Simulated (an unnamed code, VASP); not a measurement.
# Cross-check of BiClO between VASP and the unnamed code

One calculation is typed for both programs; each brings its own data sets and cutoff. How far apart do they land?

Method: plane waves, with VASP 6.6.1 beside it; band structure at r2SCANh, in the unnamed code.

## 1. The starting structure

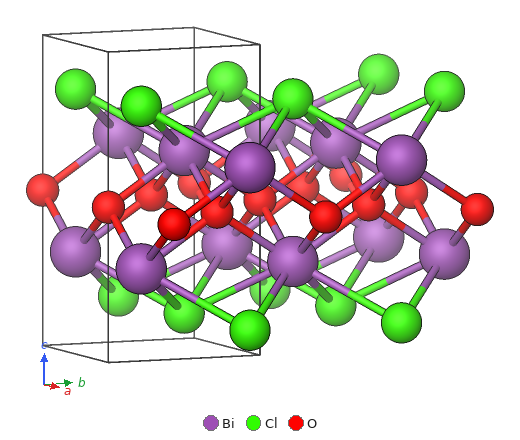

The starting structure, seen slightly off an axis (bismuth purple, chlorine green, oxygen red). 2×2×1 cells are drawn. Some periodic images of atoms are drawn too.

Structure file:

```cif
data_structure
_symmetry_space_group_name_H-M 'P 1'
_symmetry_Int_Tables_number 1
_cell_length_a 3.8855
_cell_length_b 3.8855
_cell_length_c 7.3489
_cell_angle_alpha 90.000
_cell_angle_beta 90.000
_cell_angle_gamma 90.000
_cell_volume 110.95
loop_
_atom_site_label
_atom_site_type_symbol
_atom_site_fract_x
_atom_site_fract_y
_atom_site_fract_z
_atom_site_occupancy
Bi1 Bi 0.50000 0.00000 0.32904 1
Bi2 Bi 0.00000 0.50000 0.67096 1
Cl3 Cl 0.00000 0.50000 0.14720 1
Cl4 Cl 0.50000 0.00000 0.85280 1
O5 O 0.00000 0.00000 0.50000 1
O6 O 0.50000 0.50000 0.50000 1
```

## 2. VASP: band structure, r2SCANh

Levels along a path test the potential and the projectors away from the mesh points.

Lines of VASP's logs that name or quote its potential files are left out.

INCAR

```
SYSTEM = BiClO
PREC = Accurate
ENCUT = 520
EDIFF = 1E-06
NELM = 100
ISMEAR = 0
SIGMA = 0.02
LREAL = .FALSE.
ALGO = Normal
LHFCALC = .TRUE.
AEXX = 0.1
METAGGA = R2SCAN
LASPH = .TRUE.
NBANDS = 34
PRECFOCK = Fast
HFRCUT = -1
LORBIT = 11
LWAVE = .FALSE.
LCHARG = .FALSE.
KPAR = 4
```

POSCAR

```
BiClO
1.0
    3.8855100000      0.0000000000      0.0000000000
    0.0000000000      3.8855100000      0.0000000000
    0.0000000000      0.0000000000      7.3489000000
Bi Cl O
2 2 2
Direct
    0.5000000000      0.0000000000      0.3290400000
    0.0000000000      0.5000000000      0.6709600000
    0.0000000000      0.5000000000      0.1472000000
    0.5000000000      0.0000000000      0.8528000000
    0.0000000000      0.0000000000      0.5000000000
    0.5000000000      0.5000000000      0.5000000000
```

KPOINTS

```
Automatic mesh
0
Gamma
4 4 2
0 0 0
```

KPOINTS_OPT

```
Line mode
6
Line-mode
Reciprocal
  0.00000000   0.00000000   0.00000000 GAMMA
  0.00000000   0.50000000   0.00000000 X

  0.00000000   0.50000000   0.00000000 X
  0.50000000   0.50000000   0.00000000 M

  0.50000000   0.50000000   0.00000000 M
  0.00000000   0.00000000   0.00000000 GAMMA

  0.00000000   0.00000000   0.00000000 GAMMA
  0.00000000   0.00000000   0.50000000 Z

  0.00000000   0.00000000   0.50000000 Z
  0.00000000   0.50000000   0.50000000 R

  0.00000000   0.50000000   0.50000000 R
  0.50000000   0.50000000   0.50000000 A

  0.50000000   0.50000000   0.50000000 A
  0.00000000   0.00000000   0.50000000 Z

  0.00000000   0.50000000   0.00000000 X
  0.00000000   0.50000000   0.50000000 R

  0.50000000   0.50000000   0.00000000 M
  0.50000000   0.50000000   0.50000000 A
```

The projector-augmented-wave data sets are Bi_d, Cl and O (PBE family, release 64).

Launch:

```
$ mpirun -np 8 vasp_std
```

Numbers of over 12 decimals in the logs are rounded to 6 here.

Output:

```text
[banner, memory and clock lines left out]
running    8 mpi-ranks, on    1 nodes
 distrk:  each k-point on    2 cores,    4 groups
 distr:  one band on    1 cores,    2 groups

 POSCAR found type information on POSCAR BiClO
 POSCAR found :  3 types and       6 ions
|                                                                             |
|           W    W    AA    RRRRR   N    N  II  N    N   GGGG   !!!           |
|           W    W   A  A   R    R  NN   N  II  NN   N  G    G  !!!           |
|           W    W  A    A  R    R  N N  N  II  N N  N  G       !!!           |
|           W WW W  AAAAAA  RRRRR   N  N N  II  N  N N  G  GGG   !            |
|           WW  WW  A    A  R   R   N   NN  II  N   NN  G    G                |
|           W    W  A    A  R    R  N    N  II  N    N   GGGG   !!!           |
|                                                                             |
|     For optimal performance we recommend to set                             |
|       NCORE = 2 up to number-of-cores-per-socket                            |
|     NCORE specifies how many cores store one orbital (NPAR=cpu/NCORE).      |
|     This setting can greatly improve the performance of VASP for DFT.       |
|     The default, NCORE=1 might be grossly inefficient on modern             |
|     multi-core architectures or massively parallel machines. Do your        |
|     Unfortunately you need to use the default for GW and RPA                |
|     calculations (for HF NCORE is supported but not extensively tested      |
|     yet).                                                                   |
|                                                                             |

|                                                                             |
|               ----> ADVICE to this user running VASP <----                  |
|                                                                             |
|     You enforced a specific xc type in the INCAR file but a different       |
|     [... a line on the potential file left out ...]
|     I HOPE YOU KNOW WHAT YOU ARE DOING!                                     |
|                                                                             |

 LDA part: xc-table for (None), standard interpolation
 found WAVECAR, reading the header
 POSCAR, INCAR and KPOINTS ok, starting setup
 FFT: planning ... GRIDC
 FFT: planning ... GRID_SOFT
 FFT: planning ... GRID
 HFRCUT set to (new)   9.463677
 reading WAVECAR
 the WAVECAR file was read successfully
 initial charge from wavefunction
 entering main loop
       N       E                     dE             d eps       ncg     rms          rms(c)
DAV:   1    -0.141683805002E+03   -0.14168E+03   -0.16408E+00   834   0.122E+01    0.237E+00
DAV:   2    -0.141628534857E+03    0.55270E-01   -0.18900E-01   962   0.374E+00    0.142E+00
DAV:   3    -0.141626588036E+03    0.19468E-02   -0.70611E-02   934   0.161E+00    0.862E-01
DAV:   4    -0.141624921321E+03    0.16667E-02   -0.81308E-03  1048   0.829E-01    0.505E-01
DAV:   5    -0.141625175326E+03   -0.25400E-03   -0.33336E-03  1024   0.364E-01    0.334E-01
DAV:   6    -0.141625115778E+03    0.59548E-04   -0.25591E-04  1122   0.140E-01    0.202E-01
DAV:   7    -0.141625131602E+03   -0.15825E-04   -0.12456E-04   876   0.757E-02    0.113E-01
DAV:   8    -0.141625137533E+03   -0.59312E-05   -0.17597E-05  1040   0.402E-02    0.645E-02
DAV:   9    -0.141625140717E+03   -0.31840E-05   -0.93208E-06   838   0.241E-02    0.372E-02
DAV:  10    -0.141625142073E+03   -0.13556E-05   -0.22979E-06   642   0.122E-02    0.223E-02
DAV:  11    -0.141625142684E+03   -0.61086E-06   -0.11647E-06   420   0.943E-03
   1 F= -.14162514E+03 E0= -.14162514E+03  d E =-.370070E-19
 Start KPOINTS_OPT (optional k-point list driver)
k-point batch [1-12\54]
       N       E                     dE             ncg
DAV:   1     0.380971079488E+04   -0.11571E+05      816
DAV:   2    -0.406093751099E+04   -0.78706E+04      856
DAV:   3    -0.533590841436E+04   -0.12750E+04     1010
DAV:   4    -0.541453176315E+04   -0.78623E+02      936
DAV:   5    -0.541720934342E+04   -0.26776E+01     1174
DAV:   6    -0.541726792920E+04   -0.58586E-01     1078
DAV:   7    -0.541726904731E+04   -0.11181E-02     1170
DAV:   8    -0.541726908748E+04   -0.40170E-04     1048
DAV:   9    -0.541726908801E+04   -0.52851E-06      672
[...]
k-point batch [49-54\54]
       N       E                     dE             ncg
DAV:   1     0.113951282526E+05   -0.10246E+05      416
DAV:   2     0.743959214828E+04   -0.39555E+04      448
DAV:   3     0.685706559637E+04   -0.58253E+03      476
DAV:   4     0.682525788774E+04   -0.31808E+02      464
DAV:   5     0.682412911335E+04   -0.11288E+01      558
DAV:   6     0.682410107649E+04   -0.28037E-01      558
DAV:   7     0.682410068420E+04   -0.39228E-03      558
DAV:   8     0.682410067690E+04   -0.73022E-05      534
DAV:   9     0.682410067678E+04   -0.11895E-06      326
```

OUTCAR, selected parts (step 2):

```text
ion  position               nearest neighbor table
   1  0.500  0.000  0.329-   5 2.31   6 2.31   6 2.31   5 2.31   3 3.06   3 3.06   3 3.06   3 3.06
                             2 3.72   2 3.72   2 3.72   2 3.72
   2  0.000  0.500  0.671-   5 2.31   6 2.31   5 2.31   6 2.31   4 3.06   4 3.06   4 3.06   4 3.06
                             1 3.72   1 3.72   1 3.72   1 3.72
   3  0.000  0.500  0.147-   1 3.06   1 3.06   1 3.06   1 3.06
   4  0.500  0.000  0.853-   2 3.06   2 3.06   2 3.06   2 3.06
   5  0.000  0.000  0.500-   1 2.31   2 2.31   2 2.31   1 2.31
   6  0.500  0.500  0.500-   1 2.31   2 2.31   1 2.31   2 2.31

  LATTYP: Found a simple tetragonal cell.
 ALAT       =     3.8855100000
 C/A-ratio  =     1.8913604649

 Subroutine GETGRP returns: Found 16 space group operations
 (whereof  8 operations were pure point group operations)

The static configuration has the point symmetry D_2d.
 The point group associated with its full space group is D_4h.

 Found     12 irreducible k-points:

   k-points           NKPTS =     12   k-points in BZ     NKDIM =     32   number of bands    NBANDS=     34

   dimension x,y,z NGX =    30 NGY =   30 NGZ =   56
   dimension x,y,z NGXF=    60 NGYF=   60 NGZF=  112

   ENCUT  =  520.0 eV  38.22 Ry    6.18 a.u.   7.22  7.22 13.66*2*pi/ulx,y,z

   NELECT =      56.0000    total number of electrons

 k-points in reciprocal lattice and weights: Automatic mesh
   0.00000000  0.00000000  0.00000000       0.031
   0.25000000  0.00000000  0.00000000       0.125
   0.50000000  0.00000000  0.00000000       0.062
   0.25000000  0.25000000  0.00000000       0.125
   0.50000000  0.25000000  0.00000000       0.125
   0.50000000  0.50000000  0.00000000       0.031
   0.00000000  0.00000000  0.50000000       0.031
   0.25000000  0.00000000  0.50000000       0.125
   0.50000000  0.00000000  0.50000000       0.062
   0.25000000  0.25000000  0.50000000       0.125
   0.50000000  0.25000000  0.50000000       0.125
   0.50000000  0.50000000  0.50000000       0.031

  exchange ACFDT corr.  =         0.00000000  see jH, gK, PRB 81, 115126

 average (electrostatic) potential at core
       1-108.5859       2-108.5859       3 -90.1045       4 -90.1045       5 -69.7830
       6 -69.7830

 E-fermi :   4.1624

 k-point     1 :       0.0000    0.0000    0.0000
  band No.  band energies     occupation
    ...
     24       2.4771      2.00000
     25       2.8889      2.00000
     26       2.8889      2.00000
     27       3.0242      2.00000
     28       3.3308      2.00000
     29       8.3200      0.00000
     30       8.9949      0.00000
     31      10.6625      0.00000
     32      10.6625      0.00000
     33      12.6400      0.00000
    ...

 k-point     2 :       0.2500    0.0000    0.0000
  band No.  band energies     occupation
    ...
     24       2.6362      2.00000
     25       2.9178      2.00000
     26       3.4288      2.00000
     27       3.7363      2.00000
     28       3.7495      2.00000
     29       9.6371      0.00000
     30       9.9678      0.00000
     31      10.1125      0.00000
     32      10.3412      0.00000
     33      11.0428      0.00000
    ...

 k-point     3 :       0.5000    0.0000    0.0000
  band No.  band energies     occupation
    ...
     24       2.9152      2.00000
     25       3.0245      2.00000
     26       3.0245      2.00000
     27       4.0387      2.00000
     28       4.0387      2.00000
     29       9.8922      0.00000
     30       9.8922      0.00000
     31      10.5383      0.00000
     32      10.5383      0.00000
     33      11.2287      0.00000
    ...

  energy-cutoff  :      520.00
  volume of cell :      110.95
      direct lattice vectors                 reciprocal lattice vectors
     3.885510000  0.000000000  0.000000000     0.257366472  0.000000000  0.000000000
     0.000000000  3.885510000  0.000000000     0.000000000  0.257366472  0.000000000
     0.000000000  0.000000000  7.348900000     0.000000000  0.000000000  0.136074787

 POSITION                                       TOTAL-FORCE (eV/Angst)
 -----------------------------------------------------------------------------------
      1.94276      0.00000      2.41808        -0.000000      0.000000      0.101836
      0.00000      1.94276      4.93082        -0.000000     -0.000000     -0.101836
      0.00000      1.94276      1.08176         0.000000      0.000000      0.057056
      1.94276      0.00000      6.26714        -0.000000      0.000000     -0.057056
      0.00000      0.00000      3.67445         0.000000     -0.000000      0.000000
      1.94276      1.94276      3.67445        -0.000000     -0.000000      0.000000
 -----------------------------------------------------------------------------------
    total drift:                                0.000000     -0.000004     -0.000000

  FREE ENERGIE OF THE ION-ELECTRON SYSTEM (eV)
  ---------------------------------------------------
  free  energy   TOTEN  =      -141.6251426839 eV

  energy  without entropy=     -141.6251426839  energy(sigma->0) =     -141.62514268

 total charge
# of ion       s       p       d       tot
------------------------------------------
    1        1.649   0.783  10.011  12.443
    2        1.649   0.783  10.011  12.443
    3        1.606   3.568   0.000   5.174
    4        1.606   3.568   0.000   5.174
    5        1.579   3.463   0.000   5.042
    6        1.579   3.463   0.000   5.042
--------------------------------------------------
tot          9.667  15.629  20.022  45.318

[... 3 further parts left out ...]
```

[end of part 1 of 2]

[Lines on the potential files, build, host, timing and source positions are cut from VASP's logs without a mark.]

[Logs are printed without paths, hosts, clocks, repeated set-up lines and the standing remarks that a program may print on its own settings, such as how far it seeks lower states.]

[Hosts, paths, dates, database ids (printed as entryN), source tags and the programs' standing remarks are cut or masked in the printed files.]
